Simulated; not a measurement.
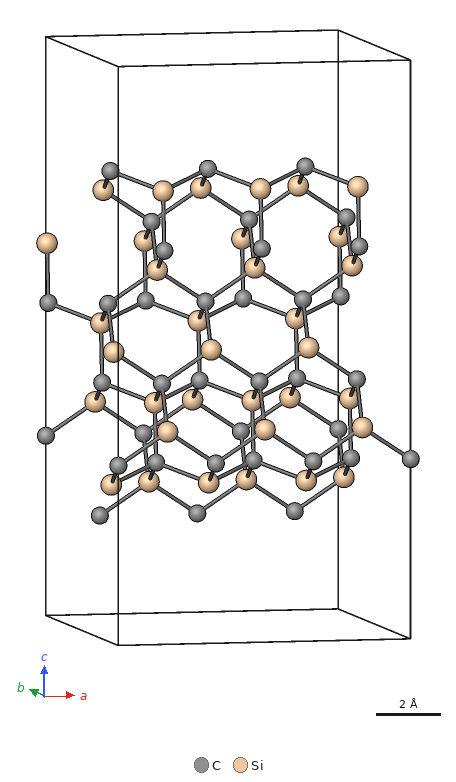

The structure as given in the input (ball-and-stick view of the 3 × 1 repeat of the cell, with the vacuum cut short, seen slightly off an axis). An atom can appear more than once, as a periodic image.

SiC: geometry relaxation (part 1 of 2)

SiC (slab, 20 atoms in the cell), computed with DFT PBE, scalar-relativistic, plane waves, PAW, no spin polarisation.

The structure derives from an entry of the Crystallography Open Database. The input holds or restrains some coordinates. Forces given for the steps count only the free coordinates. It belongs to a series of runs on one base structure; here: clean surface, atoms relaxed.

## Input file
```yaml
crystal:
  lattice:
    - [3.07599821, 0.0, 0.0]
    - [-1.5379991, 5.70776907, 0.0]
    - [0.0, 0.0, 31.3871859965]
  atoms:
    - { symbol: C, position: [0.3857342, 0.7714684, 0.3186013554] }
    - { symbol: Si, position: [0.87706251, 0.75412502, 0.3522539358] }
    - { symbol: Si, position: [0.1452143, 0.29042859, 0.3647641872] }
    - { symbol: C, position: [0.72649314, 0.45298627, 0.3811526121] }
    - { symbol: C, position: [0.99464492, 0.98928985, 0.3936628635] }
    - { symbol: Si, position: [0.48597323, 0.97194646, 0.4273154439] }
    - { symbol: Si, position: [0.75412502, 0.50825004, 0.4398256953] }
    - { symbol: C, position: [0.33540386, 0.67080772, 0.4562141203] }
    - { symbol: C, position: [0.60355565, 0.20711129, 0.4687243716] }
    - { symbol: Si, position: [0.09488395, 0.18976791, 0.5023769521] }
    - { symbol: Si, position: [0.36303574, 0.72607148, 0.5148872034] }
    - { symbol: C, position: [0.94431458, 0.88862916, 0.5312756284] }
    - { symbol: C, position: [0.21246637, 0.42493273, 0.5437858797] }
    - { symbol: Si, position: [0.70379467, 0.40758935, 0.5774384508] }
    - { symbol: Si, position: [0.97194646, 0.94389292, 0.5899487022] }
    - { symbol: C, position: [0.5532253, 0.1064506, 0.6063371365] }
    - { symbol: C, position: [0.82137709, 0.64275418, 0.6188473879] }
    - { symbol: Si, position: [0.3127054, 0.62541079, 0.6524999589] }
    - { symbol: Si, position: [0.58085718, 0.16171437, 0.6650102103] }
    - { symbol: C, position: [0.16213602, 0.32427205, 0.6813986446] }
basis:
  ecutwfc: 420.0
  fft_grid_basis: typed
kpoints:
  mp_grid: { grid: [9, 5, 1] }
hamiltonian:
  xc: pbe
  pseudopotentials: { kind: paw }
scf:
  occupations: { method: gaussian, width: 0.1 }
output:
  forces: true
  eigenvalues: true
efield:
  axis: 3
  dipole_correction: true
  ramp_width: 0.04
relax:
  adjacent_minimum: "off"
  f_tol: 0.04
  max_steps: 40
  constraints: [{ sites: [0, 1, 2, 3, 4, 5, 6, 7, 8] }]
```

Launch command:
```bash
dft run input.yaml --threads 2 --pin off --max-ram 4423MiB --backend cpu --events-out ev --progress --plain --runs-dir out
```

## The program's output
```
Warning: crystal.symmetry: narrowed to the stabiliser of the k-point mesh — unitary ops 2 → 1; excluded 1 operation that carries a point of the 9×5×1 mesh (shift [0, 0, 0]) off the mesh (the run samples exactly the mesh kpoints.mp_grid names, as under crystal.symmetry.detect: false, and its converged state has the mesh's symmetry, not the crystal's; ε∞, the Born charges and the force constants of a linear response (`dielectric:` by the response, `phonons.method: dfpt`) are averaged over those of the crystal's operations that the state keeps within a tolerance, where `mesh_tensors`, `unaveraged_element` or `gamma_mean_max_change_ev_ang2` stands beside them; a row that `dielectric.field_direction` solves alone is averaged likewise, with nothing beside; a Γ-centred mesh of equal divisions is mapped onto itself by every operation and keeps the whole group, as does a half-shifted one under kpoints.further_shifts: images)
Engine: dft, x86_64-unknown-linux-gnu
Pseudopotentials: kind: paw
Pseudopotential: C, paw, valence charge 4, recommended cutoff 420 eV (normal), C.paw
Pseudopotential: Si, paw, valence charge 4, recommended cutoff 420 eV (normal), Si.paw
Functional definition: PBE
  parameter kappa = 0.804
  parameter beta = 0.06672455060314922
  exchange = pbe_x(kappa = kappa, mu = beta*pi^2/3)
  correlation = pbe_c(beta = beta)
Crystal: 20 atoms, lattice volume = 551.068 Å³
Basis set: ecut = 420 eV, 10699 PW (Γ), exchange–correlation on 48×80×432 points (8 copies of the dense FFT grid, shifted against one another)
Bands: 60, of which v1, the nominal top of the filled ones, is band 40 counted from 1 (39 counted from 0)
Symmetry: 1 space group operations
k-points: 23 of 45 (time reversal used)
Non-local potential: C, projectors of the file, l = 0: 2, l = 1: 2, l = 2: 1
Non-local potential: Si, projectors of the file, l = 0: 2, l = 1: 2, l = 2: 2
PAW form: soft (Blöchl's): semilocal exchange-correlation on the pseudo side does not see the compensation charge
PAW one-centre angular grid: C, 110 points (default); XC on 64 Gauss nodes
PAW one-centre angular grid: Si, 110 points (default); XC on 64 Gauss nodes
Initial density: superposition of atomic densities (neutral atoms: chi_scale 0, normalization atom), corrected by the library's trained network
Initial wavefunctions: pseudopotential atomic-orbital guess
Functional: x = pbe(κ = 0.804, μ = 0.2195149727645171), c = pbe(β = 0.06672455060314922)
SCF iter   1: F=—  HF=-8861.801938 eV  |F-HF|=—  |Δ(HF+E_count)|=         —  Δρ=4.41e-3  dr2=2.18e-1  ethr=1.77e-3  p=0.113 e·Å  D=3.71e-2 V/Å  ΔV_dip=-1.16 eV  dr2_dipole=3.59e-2  V_vac-E_F(+/−)=5.59/6.75 eV  ⟨swp⟩=9.0  Hψ=8539  notcnv=0  defer=200
efield: sawtooth ramp at fractional position 0.9800 (placed from the atoms, in the widest stretch of the axis that holds none; the zero of the levels goes with the place), width 0.0400; the density the first Hamiltonian is built on has a dipole p = 0.113 e·Å; the dipole correction subtracts the counter field D = 3.71e-2 V/Å, which shifts the + side's vacuum level by -1.16 eV against the − side's; the planar-averaged density in the ramp window peaks in size at 1.9e-6 e/Å³
preconditioner: auto → LDOS  [metal: Δε(μ)=0.014 eV  Ē_g=10.922 eV  σ=0.100 eV  W_gap=0.08  n_scr=52 (ndim 8)  ℏωp=14.1 eV  f_vac=0.551  D(μ)=9.32/eV (n_scr^D=42)  β→1.0]
SCF iter   2: F=—  HF=-8861.794270 eV  |F-HF|=—  |Δ(HF+E_count)|=   7.67e-3  Δρ=3.28e-3  dr2=1.09e-1  ethr=2.73e-4  p=0.106 e·Å  D=3.49e-2 V/Å  ΔV_dip=-1.09 eV  dr2_dipole=2.51e-2  V_vac-E_F(+/−)=5.63/6.73 eV  ⟨swp⟩=3.1  Hψ=2495  notcnv=0  defer=270
SCF iter   3: F=—  HF=-8861.788698 eV  |F-HF|=—  |Δ(HF+E_count)|=   5.57e-3  Δρ=1.23e-3  dr2=1.74e-2  ethr=1.36e-4  p=0.105 e·Å  D=3.44e-2 V/Å  ΔV_dip=-1.08 eV  dr2_dipole=3.64e-3  V_vac-E_F(+/−)=5.64/6.72 eV  ⟨swp⟩=3.0  Hψ=1910  notcnv=0  defer=270
SCF iter   4: F=—  HF=-8861.787948 eV  |F-HF|=—  |Δ(HF+E_count)|=   7.49e-4  Δρ=8.08e-4  dr2=7.13e-3  ethr=2.18e-5  p=0.104 e·Å  D=3.43e-2 V/Å  ΔV_dip=-1.08 eV  dr2_dipole=7.72e-4  V_vac-E_F(+/−)=5.65/6.73 eV  ⟨swp⟩=2.8  Hψ=1859  notcnv=0  defer=267
SCF iter   5: F=—  HF=-8861.787649 eV  |F-HF|=—  |Δ(HF+E_count)|=   2.99e-4  Δρ=3.02e-4  dr2=9.04e-4  ethr=8.92e-6  p=0.104 e·Å  D=3.42e-2 V/Å  ΔV_dip=-1.07 eV  dr2_dipole=5.37e-6  V_vac-E_F(+/−)=5.66/6.74 eV  ⟨swp⟩=1.9  Hψ=1320  notcnv=0  defer=263
SCF iter   6: F=—  HF=-8861.787633 eV  |F-HF|=—  |Δ(HF+E_count)|=   1.65e-5  Δρ=1.52e-4  dr2=2.70e-4  ethr=1.13e-6  p=0.105 e·Å  D=3.44e-2 V/Å  ΔV_dip=-1.08 eV  dr2_dipole=1.94e-6  V_vac-E_F(+/−)=5.66/6.74 eV  ⟨swp⟩=2.7  Hψ=1951  notcnv=0  defer=259
SCF iter   7: F=-8861.787623 eV  HF=-8861.787647 eV  |F-HF|=2.44e-5  |Δ(HF+E_count)|=   1.40e-5  Δρ=5.18e-5  dr2=3.16e-5  ethr=5.00e-8  p=0.105 e·Å  D=3.46e-2 V/Å  ΔV_dip=-1.09 eV  dr2_dipole=4.54e-6  V_vac-E_F(+/−)=5.66/6.75 eV  ⟨swp⟩=33.7  Hψ=12687  notcnv=0
SCF 1 converged in 7 iterations: F = -8861.787623 eV  dr2 = 3.16e-5
  greatest PAW one-centre occupation: 0.693 electrons in one spin orbital (limit 2), on the C atom at site 0 (counted from 0), in its partial waves of l = 0
relax step   1: F+E_penalty+E_count = -8861.78762257 eV  Δ(F+E_penalty+E_count) = +0.000e0 eV  max|allowed force component| = 1.785e0 eV/Å  Δτ_max = 0.0000 Å  (7 SCF iters, dr2 threshold 4.00e-5 eV, accepted)
Initial density: handed on by an earlier stage of this run
Initial wavefunctions: those handed on with the density
iter 1 solved again at ethr=4.49e-4 eV; its pass at ethr=3.10e-3 eV (dr2=3.59e-1 eV) is discarded
SCF iter   1: F=—  HF=-8862.081198 eV  |F-HF|=—  |Δ(HF+E_count)|=         —  Δρ=5.43e-3  dr2=4.63e-1  ethr=4.49e-4  p=0.105 e·Å  D=3.46e-2 V/Å  ΔV_dip=-1.09 eV  dr2_dipole=1.29e-1  V_vac-E_F(+/−)=5.68/6.76 eV  ⟨swp⟩=1.5  Hψ=4799  notcnv=0  defer=295
efield: sawtooth ramp at fractional position 0.9800 (handed on by an earlier solve), width 0.0400; the density the first Hamiltonian is built on has a dipole p = 0.105 e·Å; the dipole correction subtracts the counter field D = 3.46e-2 V/Å, which shifts the + side's vacuum level by -1.09 eV against the − side's; the planar-averaged density in the ramp window peaks in size at 1.0e-7 e/Å³
eigensolver tolerance schedule calibrated: the retry pair's looser diagonalisation under-reported the residual by θ = 0.22 (0.27/decade); ethr = c·dr2/N_el runs at the constant in force after the calibration composes with the one it found (an armed cap, an earlier calibration), c = 1.4e-2
preconditioner: auto → LDOS  [metal: Δε(μ)=0.019 eV  Ē_g=10.930 eV  σ=0.100 eV  W_gap=0.11  n_scr=52 (ndim 8)  ℏωp=14.1 eV  f_vac=0.551  D(μ)=8.06/eV (n_scr^D=38)  β→1.0]
SCF iter   2: F=—  HF=-8862.039678 eV  |F-HF|=—  |Δ(HF+E_count)|=   4.15e-2  Δρ=3.09e-3  dr2=1.62e-1  ethr=8.09e-5  p=0.120 e·Å  D=3.96e-2 V/Å  ΔV_dip=-1.24 eV  dr2_dipole=5.23e-2  V_vac-E_F(+/−)=5.50/6.74 eV  ⟨swp⟩=3.0  Hψ=2907  notcnv=0  defer=295
SCF iter   3: F=—  HF=-8862.025400 eV  |F-HF|=—  |Δ(HF+E_count)|=   1.43e-2  Δρ=6.92e-4  dr2=8.42e-3  ethr=2.83e-5  p=0.119 e·Å  D=3.91e-2 V/Å  ΔV_dip=-1.23 eV  dr2_dipole=9.32e-4  V_vac-E_F(+/−)=5.52/6.74 eV  ⟨swp⟩=2.1  Hψ=2234  notcnv=0  defer=295
SCF iter   4: F=—  HF=-8862.025102 eV  |F-HF|=—  |Δ(HF+E_count)|=   2.98e-4  Δρ=3.88e-4  dr2=2.23e-3  ethr=1.47e-6  p=0.122 e·Å  D=4.00e-2 V/Å  ΔV_dip=-1.26 eV  dr2_dipole=4.29e-8  V_vac-E_F(+/−)=5.48/6.74 eV  ⟨swp⟩=3.4  Hψ=2560  notcnv=0  defer=295
SCF iter   5: F=—  HF=-8862.024858 eV  |F-HF|=—  |Δ(HF+E_count)|=   2.44e-4  Δρ=1.95e-4  dr2=4.79e-4  ethr=3.90e-7  p=0.123 e·Å  D=4.03e-2 V/Å  ΔV_dip=-1.26 eV  dr2_dipole=3.32e-6  V_vac-E_F(+/−)=5.47/6.74 eV  ⟨swp⟩=3.4  Hψ=2943  notcnv=0  defer=295
SCF iter   6: F=-8862.024766 eV  HF=-8862.024804 eV  |F-HF|=3.83e-5  |Δ(HF+E_count)|=   5.38e-5  Δρ=6.78e-5  dr2=5.56e-5  ethr=1.75e-8  p=0.123 e·Å  D=4.04e-2 V/Å  ΔV_dip=-1.27 eV  dr2_dipole=6.77e-6  V_vac-E_F(+/−)=5.47/6.74 eV  ⟨swp⟩=22.5  Hψ=11087  notcnv=0
SCF 2 converged in 6 iterations: F = -8862.024766 eV  dr2 = 5.56e-5
relax step   2: F+E_penalty+E_count = -8862.02476562 eV  Δ(F+E_penalty+E_count) = -2.371e-1 eV  max|allowed force component| = 9.611e-1 eV/Å  Δτ_max = 0.1168 Å  (6 SCF iters, dr2 threshold 1.00e-4 eV, accepted)
iter 1 solved again at ethr=4.08e-4 eV; its pass at ethr=3.10e-3 eV (dr2=3.26e-1 eV) is discarded
SCF iter   1: F=—  HF=-8862.207136 eV  |F-HF|=—  |Δ(HF+E_count)|=         —  Δρ=5.87e-3  dr2=4.27e-1  ethr=4.08e-4  p=0.123 e·Å  D=4.04e-2 V/Å  ΔV_dip=-1.27 eV  dr2_dipole=4.99e-2  V_vac-E_F(+/−)=5.49/6.75 eV  ⟨swp⟩=1.5  Hψ=4751  notcnv=0  defer=293
efield: sawtooth ramp at fractional position 0.9800 (handed on by an earlier solve), width 0.0400; the density the first Hamiltonian is built on has a dipole p = 0.123 e·Å; the dipole correction subtracts the counter field D = 4.04e-2 V/Å, which shifts the + side's vacuum level by -1.27 eV against the − side's; the planar-averaged density in the ramp window peaks in size at 2.1e-7 e/Å³
eigensolver tolerance schedule calibrated: the retry pair's looser diagonalisation under-reported the residual by θ = 0.24 (0.27/decade); ethr = c·dr2/N_el runs at the constant in force after the calibration composes with the one it found (an armed cap, an earlier calibration), c = 1.4e-2
preconditioner: auto → LDOS  [metal: Δε(μ)=0.016 eV  Ē_g=10.926 eV  σ=0.100 eV  W_gap=0.09  n_scr=52 (ndim 8)  ℏωp=14.1 eV  f_vac=0.551  D(μ)=7.72/eV (n_scr^D=36)  β→1.0]
SCF iter   2: F=—  HF=-8862.149146 eV  |F-HF|=—  |Δ(HF+E_count)|=   5.80e-2  Δρ=3.64e-3  dr2=1.10e-1  ethr=7.40e-5  p=0.146 e·Å  D=4.81e-2 V/Å  ΔV_dip=-1.51 eV  dr2_dipole=2.94e-3  V_vac-E_F(+/−)=5.23/6.73 eV  ⟨swp⟩=3.0  Hψ=3011  notcnv=0  defer=293
SCF iter   3: F=—  HF=-8862.125868 eV  |F-HF|=—  |Δ(HF+E_count)|=   2.33e-2  Δρ=6.50e-4  dr2=1.25e-2  ethr=1.90e-5  p=0.141 e·Å  D=4.64e-2 V/Å  ΔV_dip=-1.46 eV  dr2_dipole=3.00e-3  V_vac-E_F(+/−)=5.28/6.73 eV  ⟨swp⟩=3.4  Hψ=2888  notcnv=0  defer=293
SCF iter   4: F=—  HF=-8862.125548 eV  |F-HF|=—  |Δ(HF+E_count)|=   3.20e-4  Δρ=3.34e-4  dr2=1.84e-3  ethr=2.16e-6  p=0.144 e·Å  D=4.72e-2 V/Å  ΔV_dip=-1.48 eV  dr2_dipole=7.14e-6  V_vac-E_F(+/−)=5.24/6.73 eV  ⟨swp⟩=2.5  Hψ=2309  notcnv=0  defer=293
SCF iter   5: F=—  HF=-8862.125296 eV  |F-HF|=—  |Δ(HF+E_count)|=   2.52e-4  Δρ=1.56e-4  dr2=3.66e-4  ethr=3.19e-7  p=0.145 e·Å  D=4.75e-2 V/Å  ΔV_dip=-1.49 eV  dr2_dipole=7.69e-6  V_vac-E_F(+/−)=5.23/6.72 eV  ⟨swp⟩=2.9  Hψ=2439  notcnv=0  defer=293
SCF iter   6: F=—  HF=-8862.125296 eV  |F-HF|=—  |Δ(HF+E_count)|=   2.01e-8  Δρ=9.51e-5  dr2=1.36e-4  ethr=6.33e-8  p=0.145 e·Å  D=4.76e-2 V/Å  ΔV_dip=-1.49 eV  dr2_dipole=1.16e-6  V_vac-E_F(+/−)=5.23/6.72 eV  ⟨swp⟩=2.0  Hψ=1940  notcnv=0  defer=293
SCF iter   7: F=-8862.125276 eV  HF=-8862.125303 eV  |F-HF|=2.69e-5  |Δ(HF+E_count)|=   7.06e-6  Δρ=4.83e-5  dr2=3.65e-5  ethr=9.99e-9  p=0.145 e·Å  D=4.75e-2 V/Å  ΔV_dip=-1.49 eV  dr2_dipole=9.50e-8  V_vac-E_F(+/−)=5.23/6.72 eV  ⟨swp⟩=22.7  Hψ=10730  notcnv=0
SCF 3 converged in 7 iterations: F = -8862.125276 eV  dr2 = 3.65e-5
relax step   3: F+E_penalty+E_count = -8862.12527643 eV  Δ(F+E_penalty+E_count) = -1.005e-1 eV  max|allowed force component| = 2.801e-1 eV/Å  Δτ_max = 0.1410 Å  (7 SCF iters, dr2 threshold 5.77e-5 eV, accepted)
SCF iter   1: F=—  HF=-8862.140030 eV  |F-HF|=—  |Δ(HF+E_count)|=         —  Δρ=1.85e-3  dr2=2.71e-2  ethr=5.53e-4  p=0.145 e·Å  D=4.75e-2 V/Å  ΔV_dip=-1.49 eV  dr2_dipole=9.28e-4  V_vac-E_F(+/−)=5.23/6.72 eV  ⟨swp⟩=2.9  Hψ=2672  notcnv=0  defer=300
efield: sawtooth ramp at fractional position 0.9800 (handed on by an earlier solve), width 0.0400; the density the first Hamiltonian is built on has a dipole p = 0.145 e·Å; the dipole correction subtracts the counter field D = 4.75e-2 V/Å, which shifts the + side's vacuum level by -1.49 eV against the − side's; the planar-averaged density in the ramp window peaks in size at 1.5e-7 e/Å³
preconditioner: auto → LDOS  [metal: Δε(μ)=0.004 eV  Ē_g=10.878 eV  σ=0.100 eV  W_gap=0.02  n_scr=52 (ndim 8)  ℏωp=14.1 eV  f_vac=0.551  D(μ)=7.77/eV (n_scr^D=36)  β→1.0]
SCF iter   2: F=—  HF=-8862.135046 eV  |F-HF|=—  |Δ(HF+E_count)|=   4.98e-3  Δρ=1.11e-3  dr2=1.12e-2  ethr=3.39e-5  p=0.139 e·Å  D=4.55e-2 V/Å  ΔV_dip=-1.43 eV  dr2_dipole=1.86e-5  V_vac-E_F(+/−)=5.29/6.72 eV  ⟨swp⟩=2.6  Hψ=2448  notcnv=0  defer=300
SCF iter   3: F=—  HF=-8862.132586 eV  |F-HF|=—  |Δ(HF+E_count)|=   2.46e-3  Δρ=2.59e-4  dr2=8.00e-4  ethr=1.40e-5  p=0.141 e·Å  D=4.61e-2 V/Å  ΔV_dip=-1.45 eV  dr2_dipole=1.76e-5  V_vac-E_F(+/−)=5.27/6.72 eV  ⟨swp⟩=2.0  Hψ=1839  notcnv=0  defer=300
SCF iter   4: F=—  HF=-8862.132525 eV  |F-HF|=—  |Δ(HF+E_count)|=   6.12e-5  Δρ=1.32e-4  dr2=2.32e-4  ethr=1.00e-6  p=0.140 e·Å  D=4.59e-2 V/Å  ΔV_dip=-1.44 eV  dr2_dipole=1.23e-5  V_vac-E_F(+/−)=5.28/6.72 eV  ⟨swp⟩=3.4  Hψ=2651  notcnv=0  defer=300
SCF iter   5: F=—  HF=-8862.132527 eV  |F-HF|=—  |Δ(HF+E_count)|=   1.72e-6  Δρ=5.19e-5  dr2=2.85e-5  ethr=2.90e-7  p=0.140 e·Å  D=4.59e-2 V/Å  ΔV_dip=-1.44 eV  dr2_dipole=1.33e-6  V_vac-E_F(+/−)=5.28/6.72 eV  ⟨swp⟩=2.0  Hψ=1689  notcnv=0  defer=300
SCF iter   6: F=-8862.132532 eV  HF=-8862.132532 eV  |F-HF|=4.17e-10  |Δ(HF+E_count)|=   5.59e-6  Δρ=2.21e-5  dr2=4.67e-6  ethr=8.33e-9  p=0.140 e·Å  D=4.59e-2 V/Å  ΔV_dip=-1.44 eV  dr2_dipole=6.13e-7  V_vac-E_F(+/−)=5.28/6.72 eV  ⟨swp⟩=20.7  Hψ=9737  notcnv=0
SCF 4 converged in 6 iterations: F = -8862.132532 eV  dr2 = 4.67e-6
relax step   4: F+E_penalty+E_count = -8862.13253245 eV  Δ(F+E_penalty+E_count) = -7.256e-3 eV  max|allowed force component| = 3.099e-2 eV/Å  Δτ_max = 0.0458 Å  (6 SCF iters, dr2 threshold 6.66e-6 eV, accepted)
iter 1 solved again at ethr=5.79e-9 eV; its pass at ethr=3.10e-3 eV (dr2=4.63e-6 eV) is discarded
SCF iter   1: F=—  HF=-8862.132564 eV  |F-HF|=—  |Δ(HF+E_count)|=         —  Δρ=2.22e-5  dr2=4.65e-6  ethr=5.79e-9  p=0.140 e·Å  D=4.59e-2 V/Å  ΔV_dip=-1.44 eV  dr2_dipole=5.57e-7  V_vac-E_F(+/−)=5.28/6.72 eV  ⟨swp⟩=1.0  Hψ=3358  notcnv=0
efield: sawtooth ramp at fractional position 0.9800 (handed on by an earlier solve), width 0.0400; the density the first Hamiltonian is built on has a dipole p = 0.140 e·Å; the dipole correction subtracts the counter field D = 4.59e-2 V/Å, which shifts the + side's vacuum level by -1.44 eV against the − side's; the planar-averaged density in the ramp window peaks in size at 1.6e-7 e/Å³
preconditioner: auto → LDOS  [metal: Δε(μ)=0.016 eV  Ē_g=10.885 eV  σ=0.100 eV  W_gap=0.09  n_scr=52 (ndim 8)  ℏωp=14.1 eV  f_vac=0.551  D(μ)=7.80/eV (n_scr^D=36)  β→1.0]
SCF iter   2: F=—  HF=-8862.132536 eV  |F-HF|=—  |Δ(HF+E_count)|=   2.74e-5  Δρ=1.60e-5  dr2=5.24e-6  ethr=5.79e-9  p=0.140 e·Å  D=4.59e-2 V/Å  ΔV_dip=-1.44 eV  dr2_dipole=2.81e-7  V_vac-E_F(+/−)=5.28/6.72 eV  ⟨swp⟩=2.0  Hψ=1868  notcnv=0
SCF iter   3: F=—  HF=-8862.132535 eV  |F-HF|=—  |Δ(HF+E_count)|=   7.95e-7  Δρ=6.99e-6  dr2=6.33e-7  ethr=5.79e-9  p=0.140 e·Å  D=4.59e-2 V/Å  ΔV_dip=-1.44 eV  dr2_dipole=6.56e-8  V_vac-E_F(+/−)=5.28/6.72 eV  ⟨swp⟩=2.0  Hψ=1730  notcnv=0
iter 4 did not close the SCF: its close was put off until two iterations running show no level that it waits for move by more than its bar (scf_convergence_deferred on its scf_iter line)
SCF iter   4: F=-8862.132536 eV  HF=-8862.132536 eV  |F-HF|=1.47e-7  |Δ(HF+E_count)|=   4.63e-7  Δρ=2.13e-6  dr2=4.26e-8  ethr=1.25e-10  p=0.140 e·Å  D=4.59e-2 V/Å  ΔV_dip=-1.44 eV  dr2_dipole=6.67e-10  V_vac-E_F(+/−)=5.28/6.72 eV  ⟨swp⟩=14.0  Hψ=8136  notcnv=0
iter 5 did not close the SCF: its close was put off until two iterations running show no level that it waits for move by more than its bar (scf_convergence_deferred on its scf_iter line)
SCF iter   5: F=-8862.132536 eV  HF=-8862.132536 eV  |F-HF|=5.23e-8  |Δ(HF+E_count)|=   1.15e-7  Δρ=9.44e-7  dr2=8.58e-9  ethr=5.32e-11  p=0.140 e·Å  D=4.59e-2 V/Å  ΔV_dip=-1.44 eV  dr2_dipole=2.84e-10  V_vac-E_F(+/−)=5.28/6.72 eV  ⟨swp⟩=8.2  Hψ=5954  notcnv=0
SCF iter   6: F=-8862.132536 eV  HF=-8862.132536 eV  |F-HF|=1.28e-8  |Δ(HF+E_count)|=   4.25e-8  Δρ=5.20e-7  dr2=3.12e-9  ethr=1.07e-11  p=0.140 e·Å  D=4.59e-2 V/Å  ΔV_dip=-1.44 eV  dr2_dipole=3.28e-10  V_vac-E_F(+/−)=5.28/6.72 eV  ⟨swp⟩=7.0  Hψ=5095  notcnv=0
SCF 5 converged in 6 iterations: F = -8862.132536 eV  dr2 = 3.12e-9
relax step   5: F+E_penalty+E_count = -8862.13253605 eV  Δ(F+E_penalty+E_count) = -3.603e-6 eV  max|allowed force component| = 3.126e-2 eV/Å  Δτ_max = 0.0000 Å  (6 SCF iters, accepted)
```

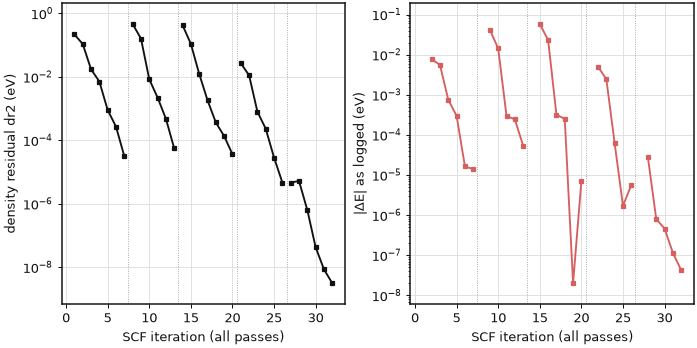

Convergence of the self-consistent field: density residual dr2 and size of the energy change against the SCF iteration. The dotted lines part the SCF passes of the relaxation: geometry steps, rejected trials and re-solves on a re-selected basis. The 5 passes take 6 to 7 iterations each, 32 in all.

Time and hardware: the PBE relaxation behind this (20 atoms in its input) needed 4.4 min of wall time on 2 threads of Intel Xeon Platinum 8259CL (Skylake/Cascade Lake), with a peak memory of 1.3 GiB. The host was shared with other jobs. The program was a development build.
